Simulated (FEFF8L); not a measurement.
# PbSe: extended fine structure at the Pb L₃ edge

Clausthalite (PbSe) (space group Fm3̄m, No. 225), with a = 6.121 Å. The EXAFS of the Pb atoms was computed with FEFF from the structure: scattering paths within 6.3 Å, amplitude factor 1. Left: the oscillations, weighted by k². Right: the size of their Fourier transform over k from 3 to 14.5 1/Å. Ticks at the foot mark the neighbours' distances.

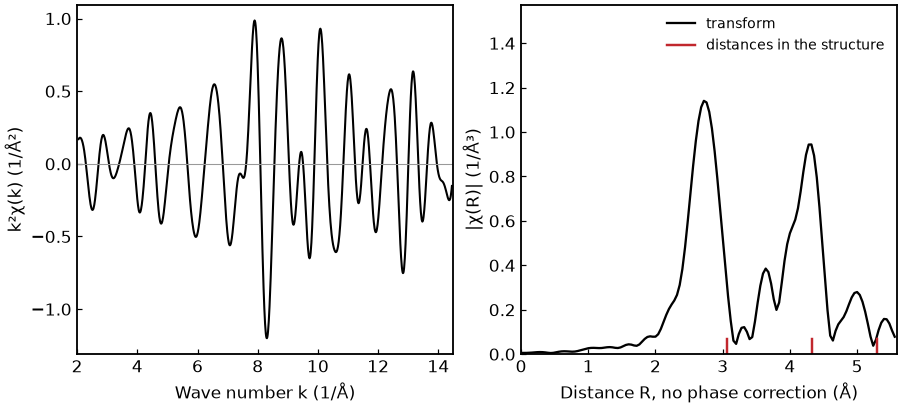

The transform's highest peak stands at 2.73 Å, 0.33 Å short of the nearest shell (six Se at 3.06 Å): without a phase correction peaks appear at too small a distance. Farther out follow 12 Pb at 4.33 Å and eight Se at 5.30 Å. The damping is that of 77 K in a Debye model with an assumed Debye temperature of 140 K. One Debye temperature serves for all pairs, so stiff bonds are damped too much and soft ones too little.

Cost of the run (FEFF8L, EXAFS paths, PbSe, core hole full): 11 s of wall time on 1 thread of Arm Neoverse N1, shared host.
